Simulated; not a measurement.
C

```xyz
4
Lattice="2.4114 0.0000 0.0000 -1.2057 2.0883 0.0000 0.0000 0.0000 4.5351" Properties=species:S:1:pos:R:3 pbc="T T T"
C     0.0000    1.3922    0.2444
C     1.2057    0.6961    2.5119
C     0.0000    1.3922    2.0232
C     1.2057    0.6961    4.2907
```

Space group P6₃/mmc; changed on purpose from its base cell (shift of C1 along [0 0 1], its symmetry partners moved alike: -0.037 A in the relaxed cell; c/a of the conventional cell at fixed volume 1.8807); not relaxed (largest force 1.1 eV/Å); computed pressure about 17 GPa in this cell.

Theory: DFT PBE, scalar-relativistic, plane waves, PAW.

What can the converged valence pseudo-density and electron localisation function tell about the bonding?

Answer. C–C (1.48 Å): the density is about 1.9 e/Å³ at the midpoint; the ELF peaks at about 0.95 between the atoms, as expected for a shared electron pair.

Metal or insulator at this level of theory?

Answer. It is gapped, with a Kohn–Sham gap of 0.41 eV on the k-point mesh (the band edges may lie off the mesh, which would make the gap smaller).

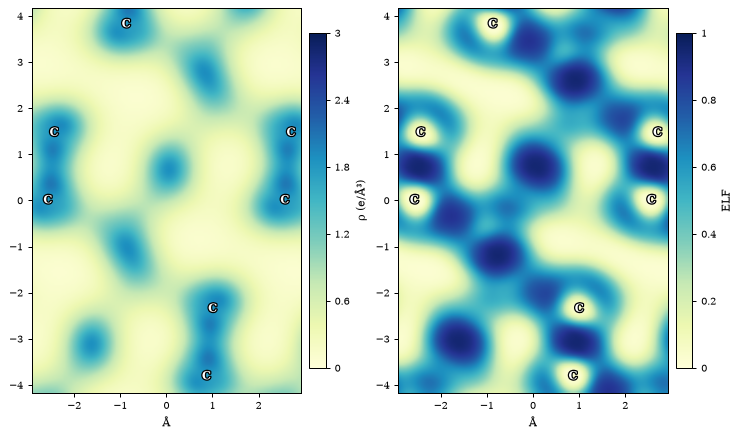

Computed valence pseudo-density and electron localisation function on the (111) plane of the conventional cell, in this order. Atoms just off the plane (C, 0.5 Å away) can leave unmarked features too.

In a PAW calculation such maps are meaningful between the atoms, not at the nuclei.

Timing: the PBE single point behind this (4 atoms in its input) took 2.6 s of wall time on one thread of Intel Xeon Platinum 8175M (Skylake/Cascade Lake), with a peak memory of 0.36 GiB. Launch command: `dft run input.yaml --threads 1 --pin off --max-ram 2048MiB --backend cpu --events-out ev --progress --plain --runs-dir out`. The host was shared, so the time is rough. The program was a development build.
